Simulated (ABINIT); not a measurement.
## Run report: ZrPbO3, dielectric calculation (part 1 of 3)

The run: dielectric calculation of ZrPbO3 (Pm-3m, 5 atoms in the cell). Method and program: Kohn-Sham DFT of a periodic cell, LDA, PseudoDojo NC SR LDA v0.4.1 standard, no spin polarisation (ABINIT 10.8.3).

The structure derives from a Materials Project entry.

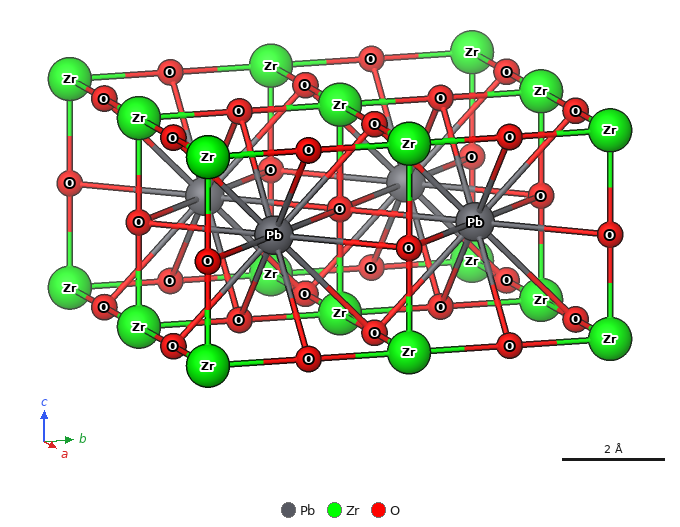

Figure 1. The structure (ball-and-stick view of the cell of the calculation, repeated 2 × 2 × 1, seen slightly off an axis).

The input:
```
# Datasets
ndtset 3

# Pseudopotentials
pp_dirpath "./"
pseudos "Pb.upf, Zr.upf, O.upf"

# Structure
acell 4.208933 4.208933 4.208933 Angstrom
rprim
     1.0000000000     0.0000000000     0.0000000000
     0.0000000000     1.0000000000     0.0000000000
     0.0000000000     0.0000000000     1.0000000000
ntypat 3
znucl 82 40 8
natom 5
typat 1 2 3 3 3
xred
            1/2            1/2            1/2
            0.0            0.0            0.0
            0.0            1/2            0.0
            0.0            0.0            1/2
            1/2            0.0            0.0

# Plane-wave basis
ecut 952.398519 eV

# k points
ngkpt 4 4 4
nshiftk 1
shiftk 0.5 0.5 0.5

# Exchange and correlation
ixc 7

# Bands and occupations
nband 22
occopt 1

# SCF cycle
nstep 80
diemac 6.0

# Output
prteig 0
prtebands 0
prtwf 0
prtden 0
prtpot 0

# Dataset 1: ground state
kptopt1 1
tolvrs1 1.0e-15
prtwf1 1

# Dataset 2: derivatives of the wave functions by k
iscf2 -3
rfelfd2 2
rfdir2 1 1 1
getwfk2 1
kptopt2 2
nqpt2 1
qpt2 0.0 0.0 0.0
tolwfr2 1.0e-18
prtwf2 1

# Dataset 3: response at q = 0 to electric field
rfelfd3 3
rfdir3 1 1 1
getwfk3 1
getddk3 2
kptopt3 2
nqpt3 1
qpt3 0.0 0.0 0.0
tolvrs3 1.0e-8
```

File mrgddb.in:
```
merged_DDB
ZrPbO3
2
runo_DS1_DDB
runo_DS3_DDB
```

File anaddb.abi:
```
ddb_filepath "merged_DDB"
output_file "anaddb.abo"
outdata_prefix "ana"
asr 1
chneut 1
dipdip 1
dieflag 2
enunit 0
```

Hardware: 1 thread of Arm Neoverse V1, 24 GiB of memory available, shared host.

Run as:
```bash
abinit run.abi > log 2>&1
mrgddb < mrgddb.in > mrgddb.log 2>&1
anaddb anaddb.abi > anaddb.log 2>&1
```

The program's output:
```
.Version 10.8.3 of ABINIT
 DATASET    1 : space group Pm -3 m (#221); Bravais cP (primitive cubic)
================================================================================
 Values of the parameters that define the memory need for DATASET  1.
     intxc =       0    ionmov =       0      iscf =       7    lmnmax =       6
     lnmax =       6     mgfft =      45  mpssoang =       3    mqgrid =    3001
     natom =       5  nloc_mem =       1    nspden =       1   nspinor =       1
    nsppol =       1      nsym =      48    n1xccc =    2501    ntypat =       3
    occopt =       1   xclevel =       1
       mpw =        4980          nfft =       91125          nkpt =           4
================================================================================
================================================================================

 DATASET    2 : space group Pm -3 m (#221); Bravais cP (primitive cubic)
================================================================================
 Values of the parameters that define the memory need for DATASET  2 (RF).
     intxc =       0      iscf =      -3    lmnmax =       6     lnmax =       6
     mgfft =      45  mpssoang =       3    mqgrid =    3001     natom =       5
  nloc_mem =       1    nspden =       1   nspinor =       1    nsppol =       1
      nsym =      48    n1xccc =    2501    ntypat =       3    occopt =       1
   xclevel =       1
      nfft =       91125          nkpt =          32
================================================================================
================================================================================

 DATASET    3 : space group Pm -3 m (#221); Bravais cP (primitive cubic)
================================================================================
 Values of the parameters that define the memory need for DATASET  3 (RF).
     intxc =       0      iscf =       7    lmnmax =       6     lnmax =       6
     mgfft =      45  mpssoang =       3    mqgrid =    3001     natom =       5
  nloc_mem =       1    nspden =       1   nspinor =       1    nsppol =       1
      nsym =      48    n1xccc =    2501    ntypat =       3    occopt =       1
   xclevel =       1
      nfft =       91125          nkpt =          32
================================================================================
================================================================================

--------------------------------------------------------------------------------
------------- Echo of variables that govern the present computation ------------
--------------------------------------------------------------------------------
 -outvars: echo values of preprocessed input variables --------
            acell      7.9537306523E+00  7.9537306523E+00  7.9537306523E+00 Bohr
              amu      2.07200000E+02  9.12240000E+01  1.59994000E+01
           diemac      6.00000000E+00
             ecut      3.50000000E+01 Hartree
           getddk1          0
           getddk2          0
           getddk3          2
           getwfk1          0
           getwfk2          1
           getwfk3          1
             iscf1          7
             iscf2         -3
             iscf3          7
              ixc           7
           jdtset        1    2    3
           kptopt1          1
           kptopt2          2
           kptopt3          2
         kptrlatt        4    0    0      0    4    0      0    0    4
          kptrlen      3.18149226E+01
            natom           5
            nband1         22
            nband2         22
            nband3         22
           ndtset           3
            ngfft          45      45      45
             nkpt1          4
             nkpt2         32
             nkpt3         32
             nqpt1          0
             nqpt2          1
             nqpt3          1
            nstep          80
             nsym          48
           ntypat           3
        optdriver1          0
        optdriver2          1
        optdriver3          1
           prtden           0
        prtebands           0
           prteig           0
            prtwf1          1
            prtwf2          1
            prtwf3          0
           rfelfd1          0
           rfelfd2          2
           rfelfd3          3
           shiftk      5.00000000E-01  5.00000000E-01  5.00000000E-01
          spgroup         221
           tolvrs1     1.00000000E-15
           tolvrs2     0.00000000E+00
           tolvrs3     1.00000000E-08
           tolwfr1     0.00000000E+00
           tolwfr2     1.00000000E-18
           tolwfr3     0.00000000E+00
            typat      1  2  3  3  3
           xangst      2.1044665000E+00  2.1044665000E+00  2.1044665000E+00
                       0.0000000000E+00  0.0000000000E+00  0.0000000000E+00
                       0.0000000000E+00  2.1044665000E+00  0.0000000000E+00
                       0.0000000000E+00  0.0000000000E+00  2.1044665000E+00
                       2.1044665000E+00  0.0000000000E+00  0.0000000000E+00
            xcart      3.9768653261E+00  3.9768653261E+00  3.9768653261E+00
                       0.0000000000E+00  0.0000000000E+00  0.0000000000E+00
                       0.0000000000E+00  3.9768653261E+00  0.0000000000E+00
                       0.0000000000E+00  0.0000000000E+00  3.9768653261E+00
                       3.9768653261E+00  0.0000000000E+00  0.0000000000E+00
             xred      5.0000000000E-01  5.0000000000E-01  5.0000000000E-01
                       0.0000000000E+00  0.0000000000E+00  0.0000000000E+00
                       0.0000000000E+00  5.0000000000E-01  0.0000000000E+00
                       0.0000000000E+00  0.0000000000E+00  5.0000000000E-01
                       5.0000000000E-01  0.0000000000E+00  0.0000000000E+00
            znucl       82.00000   40.00000    8.00000

================================================================================

 chkinp: Checking input parameters for consistency, jdtset=   1.

 chkinp: Checking input parameters for consistency, jdtset=   2.

 chkinp: Checking input parameters for consistency, jdtset=   3.

================================================================================
== DATASET  1 ==================================================================

--- !DatasetInfo
iteration_state: {dtset: 1, }
dimensions: {natom: 5, nkpt: 4, mband: 22, nsppol: 1, nspinor: 1, nspden: 1, mpw: 4980, }
cutoff_energies: {ecut:  35.0, pawecutdg:  -1.0, }
electrons: {nelect:   4.40000000E+01, charge:   0.00000000E+00, occopt:   1.00000000E+00, tsmear:   1.00000000E-02, }
meta: {optdriver: 0, ionmov: 0, optcell: 0, iscf: 7, paral_kgb: 0, }
...

 Exchange-correlation functional for the present dataset will be:
  LDA: Perdew-Wang 92 LSD fit to Ceperley-Alder data - ixc=7
  J.P.Perdew and Y.Wang, PRB 45, 13244 (1992)

 Real(R)+Recip(G) space primitive vectors, cartesian coordinates (Bohr,Bohr^-1):
 R(1)=  7.9537307  0.0000000  0.0000000  G(1)=  0.1257272  0.0000000  0.0000000
 R(2)=  0.0000000  7.9537307  0.0000000  G(2)=  0.0000000  0.1257272  0.0000000
 R(3)=  0.0000000  0.0000000  7.9537307  G(3)=  0.0000000  0.0000000  0.1257272
 Unit cell volume ucvol=  5.0316757E+02 bohr^3
 Angles (23,13,12)=  9.00000000E+01  9.00000000E+01  9.00000000E+01 degrees

 getcut: wavevector=  0.0000  0.0000  0.0000  ngfft=  45  45  45
         ecut(hartree)=     35.000   => boxcut(ratio)=   2.07722

--- Pseudopotential description ------------------------------------------------
- pspini: atom type   1  psp file is ./Pb.upf
  82.00000  14.00000  180309                  znucl, zion, pspdat
12 -1012 2 -1 1638                            pspcod,pspxc,lmax,lloc,mmax
     nproj     2     2     2

- pspini: atom type   2  psp file is ./Zr.upf
  40.00000  12.00000  180309                  znucl, zion, pspdat
12 -1012 2 -1 1584                            pspcod,pspxc,lmax,lloc,mmax
     nproj     2     2     2

- pspini: atom type   3  psp file is ./O.upf
   8.00000   6.00000  201201                  znucl, zion, pspdat
12 -1012 2 -1 926                             pspcod,pspxc,lmax,lloc,mmax
     nproj     2     2     1

   3.60110417E+03                                ecore*ucvol(ha*bohr**3)
--------------------------------------------------------------------------------

================================================================================

--- !BeginCycle
iteration_state: {dtset: 1, }
solver: {iscf: 7, nstep: 80, nline: 4, wfoptalg: 0, }
tolerances: {tolvrs: 1.00E-15, }
...

     iter   Etot(hartree)      deltaE(h)  residm     vres2
 ETOT  1  -169.45708784897    -1.695E+02 1.759E-01 2.912E+02
 ETOT  2  -170.60809027541    -1.151E+00 1.475E-01 1.497E+02
 ETOT  3  -170.66284933895    -5.476E-02 7.740E-03 2.917E+01
 ETOT  4  -170.64876363695     1.409E-02 4.528E-04 9.589E+01
 ETOT  5  -170.67181873563    -2.306E-02 6.196E-04 1.633E+01
 ETOT  6  -170.67575187074    -3.933E-03 1.095E-04 1.565E+00
 ETOT  7  -170.67605507775    -3.032E-04 3.575E-06 2.001E-01
 ETOT  8  -170.67610200530    -4.693E-05 1.151E-06 9.437E-03
 ETOT  9  -170.67610500804    -3.003E-06 2.841E-08 4.589E-04
 ETOT 10  -170.67610501124    -3.208E-09 1.847E-09 2.847E-04
 ETOT 11  -170.67610509743    -8.618E-08 9.506E-10 1.153E-05
 ETOT 12  -170.67610510044    -3.011E-09 4.148E-11 9.650E-07
 ETOT 13  -170.67610510068    -2.420E-10 5.923E-12 5.689E-08
 ETOT 14  -170.67610510070    -1.697E-11 3.606E-13 6.278E-09
 ETOT 15  -170.67610510070    -1.421E-12 4.467E-14 1.002E-09
 ETOT 16  -170.67610510069     9.663E-12 8.056E-15 9.162E-11
 ETOT 17  -170.67610510069    -4.349E-12 8.191E-16 1.457E-11
 ETOT 18  -170.67610510070    -4.974E-12 1.286E-16 7.108E-13
 ETOT 19  -170.67610510069     7.816E-12 2.040E-17 1.203E-14
 ETOT 20  -170.67610510070    -7.674E-12 3.140E-18 7.225E-16

 At SCF step   20       vres2   =  7.22E-16 < tolvrs=  1.00E-15 =>converged.

 Cartesian components of stress tensor (hartree/bohr^3)
  sigma(1 1)=  4.22669252E-04  sigma(3 2)=  0.00000000E+00
  sigma(2 2)=  4.22669252E-04  sigma(3 1)=  0.00000000E+00
  sigma(3 3)=  4.22669252E-04  sigma(2 1)=  0.00000000E+00

--- !ResultsGS
iteration_state: {dtset: 1, }
comment   : Summary of ground state results
lattice_vectors:
- [  7.9537307,   0.0000000,   0.0000000, ]
- [  0.0000000,   7.9537307,   0.0000000, ]
- [  0.0000000,   0.0000000,   7.9537307, ]
lattice_lengths: [   7.95373,    7.95373,    7.95373, ]
lattice_angles: [ 90.000,  90.000,  90.000, ] # degrees, (23, 13, 12)
lattice_volume:   5.0316757E+02
convergence: {deltae: -7.674E-12, res2:  7.225E-16, residm:  3.140E-18, diffor: null, }
etotal    :  -1.70676105E+02
entropy   :   0.00000000E+00
fermie    :   1.58907192E-01
cartesian_stress_tensor: # hartree/bohr^3
- [  4.22669252E-04,   0.00000000E+00,   0.00000000E+00, ]
- [  0.00000000E+00,   4.22669252E-04,   0.00000000E+00, ]
- [  0.00000000E+00,   0.00000000E+00,   4.22669252E-04, ]
pressure_GPa:  -1.2435E+01
xred      :
- [  5.0000E-01,   5.0000E-01,   5.0000E-01, Pb]
- [  0.0000E+00,   0.0000E+00,   0.0000E+00, Zr]
- [  0.0000E+00,   5.0000E-01,   0.0000E+00,  O]
- [  0.0000E+00,   0.0000E+00,   5.0000E-01,  O]
- [  5.0000E-01,   0.0000E+00,   0.0000E+00,  O]
cartesian_forces: # hartree/bohr
- [ -0.00000000E+00,  -0.00000000E+00,  -0.00000000E+00, ]
- [ -0.00000000E+00,  -0.00000000E+00,  -0.00000000E+00, ]
- [ -0.00000000E+00,  -0.00000000E+00,  -0.00000000E+00, ]
- [ -0.00000000E+00,  -0.00000000E+00,  -0.00000000E+00, ]
- [ -0.00000000E+00,  -0.00000000E+00,  -0.00000000E+00, ]
force_length_stats: {min:   0.00000000E+00, max:   0.00000000E+00, mean:   0.00000000E+00, }
...

 Integrated electronic density in atomic spheres:
 ------------------------------------------------
 Atom  Sphere_radius  Integrated_density
    1        2.00000          9.99416681
    2        2.00000          8.27125390
    3        2.00000          6.14344342
    4        2.00000          6.14344342
    5        2.00000          6.14344342
================================================================================

 ----iterations are completed or convergence reached----

 Mean square residual over all n,k,spin=   10.629E-20; max=  31.398E-19
 reduced coordinates (array xred) for    5 atoms
       0.500000000000      0.500000000000      0.500000000000
       0.000000000000      0.000000000000      0.000000000000
       0.000000000000      0.500000000000      0.000000000000
       0.000000000000      0.000000000000      0.500000000000
       0.500000000000      0.000000000000      0.000000000000
 rms dE/dt=  0.0000E+00; max dE/dt=  0.0000E+00; dE/dt below (all hartree)
    1       0.000000000000      0.000000000000      0.000000000000
    2       0.000000000000      0.000000000000      0.000000000000
    3       0.000000000000      0.000000000000      0.000000000000
    4       0.000000000000      0.000000000000      0.000000000000
    5       0.000000000000      0.000000000000      0.000000000000

 cartesian coordinates (angstrom) at end:
    1      2.10446650000000     2.10446650000000     2.10446650000000
    2      0.00000000000000     0.00000000000000     0.00000000000000
    3      0.00000000000000     2.10446650000000     0.00000000000000
    4      0.00000000000000     0.00000000000000     2.10446650000000
    5      2.10446650000000     0.00000000000000     0.00000000000000

 cartesian forces (hartree/bohr) at end:
    1     -0.00000000000000    -0.00000000000000    -0.00000000000000
    2     -0.00000000000000    -0.00000000000000    -0.00000000000000
    3     -0.00000000000000    -0.00000000000000    -0.00000000000000
    4     -0.00000000000000    -0.00000000000000    -0.00000000000000
    5     -0.00000000000000    -0.00000000000000    -0.00000000000000
 frms,max,avg= 0.0000000E+00 0.0000000E+00   0.000E+00  0.000E+00  0.000E+00 h/b

 cartesian forces (eV/Angstrom) at end:
    1     -0.00000000000000    -0.00000000000000    -0.00000000000000
    2     -0.00000000000000    -0.00000000000000    -0.00000000000000
    3     -0.00000000000000    -0.00000000000000    -0.00000000000000
    4     -0.00000000000000    -0.00000000000000    -0.00000000000000
    5     -0.00000000000000    -0.00000000000000    -0.00000000000000
 frms,max,avg= 0.0000000E+00 0.0000000E+00   0.000E+00  0.000E+00  0.000E+00 e/A
 length scales=  7.953730652295  7.953730652295  7.953730652295 bohr
              =  4.208933000000  4.208933000000  4.208933000000 angstroms
 Fermi (or HOMO) energy (hartree) =   0.15891   Average Vxc (hartree)=  -0.42293
 Eigenvalues (hartree) for nkpt=   4  k points:
 kpt#   1, nband= 22, wtk=  0.12500, kpt=  0.1250  0.1250  0.1250 (reduced coord)
  -1.56049   -0.76067   -0.76061   -0.76061   -0.42769   -0.42012   -0.42012   -0.41068
  -0.41068   -0.41016   -0.39915   -0.39915   -0.08125    0.07164    0.07164    0.08668
   0.11475    0.11475    0.13327    0.13327    0.13476    0.13600
 prteigrs : prtvol=0 or 1, do not print more k-points.

--- !EnergyTerms
iteration_state     : {dtset: 1, }
comment             : Components of total free energy in Hartree
kinetic             :  8.16963948102821E+01
hartree             :  3.08490874295872E+01
xc                  : -4.20218275190877E+01
Ewald energy        : -1.25816305748616E+02
psp_core            :  7.15686863277757E+00
local_psp           : -1.05603242691190E+02
non_local_psp       : -1.69370800144507E+01
total_energy        : -1.70676105100698E+02
total_energy_eV     : -4.64433341885473E+03
band_energy         : -1.26685976436254E+01
...

 Cartesian components of stress tensor (hartree/bohr^3)
  sigma(1 1)=  4.22669252E-04  sigma(3 2)=  0.00000000E+00
  sigma(2 2)=  4.22669252E-04  sigma(3 1)=  0.00000000E+00
  sigma(3 3)=  4.22669252E-04  sigma(2 1)=  0.00000000E+00

-Cartesian components of stress tensor (GPa)         [Pressure= -1.2435E+01 GPa]
- sigma(1 1)=  1.24353587E+01  sigma(3 2)=  0.00000000E+00
- sigma(2 2)=  1.24353587E+01  sigma(3 1)=  0.00000000E+00
- sigma(3 3)=  1.24353587E+01  sigma(2 1)=  0.00000000E+00

================================================================================
== DATASET  2 ==================================================================
```

Cost: the ABINIT run behind this (5 atoms in its input) needed 12 min of wall time on one thread of Arm Neoverse V1. The machine was shared, so the time is rough.
